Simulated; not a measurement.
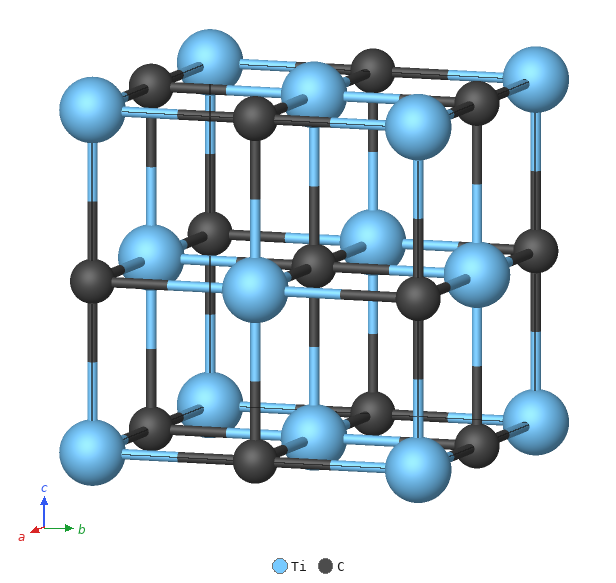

Ball-and-stick drawing of the structure, looking slightly off an axis. The conventional unit cell is drawn as a box. Cell: a = 4.33 Å, b = 4.33 Å, c = 4.33 Å, α = 90.00°, β = 90.00°, γ = 90.00°.

Origin of the cell: a structure as deposited in the Crystallography Open Database. Earlier steps of the study may have refined or changed the cell and positions. An electronic-structure calculation with the program was run on it.

**Give a description of the structure.**

The formula is TiC. Space group Fm-3m (No. 225), lattice face-centred cubic. This arrangement goes by the name rock salt (NaCl type). The cell comprises 4 formula units: 4 Ti, 4 C. About every Ti there are six C in an octahedral arrangement at about 2.2 Å. C bonds to six Ti in an octahedral arrangement at about 2.2 Å. Not all metal-metal contacts are counted. The bonds build a three-dimensional framework.

Level of theory and settings: DFT r2SCAN, scalar-relativistic, plane waves, PAW, a kinetic-energy cutoff of 500 eV, k-points about 0.11 Å⁻¹ apart, Gaussian smearing of 0.1 eV, no spin polarisation.

**What is the electronic character?**

A metal: bands cross the Fermi level.

**What does a Bader analysis give?**

Ti +1.79 e; C -1.79 e.

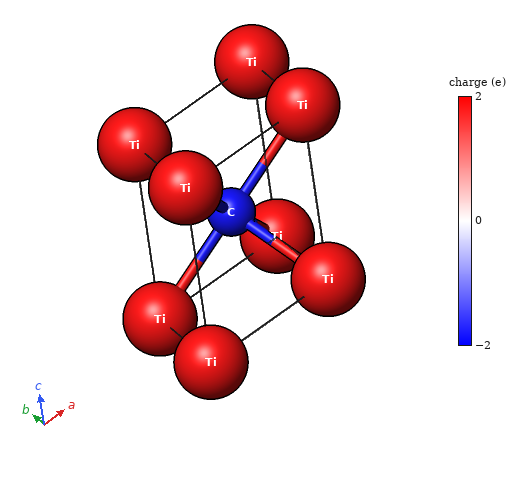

The atoms coloured by those charges. The run's cell of 2 atoms is drawn, so axes and origin can differ from the first picture.

**Has the structure come to rest?**

No. All forces vanish to within 0.01 eV/Å. The pressure is -0.9 GPa, so the cell would contract.

Run time: the r2SCAN single point behind this (2 atoms in its input) needed 19 s of wall time on one thread of Intel Xeon 6975P-C (Granite Rapids), with a peak memory of 0.56 GiB. Launch command: `dft run input.yaml --threads 1 --pin off --max-ram 2048MiB --backend cpu --events-out ev --progress --plain --runs-dir out`. The host was shared, so the time is rough. The program was a development build.
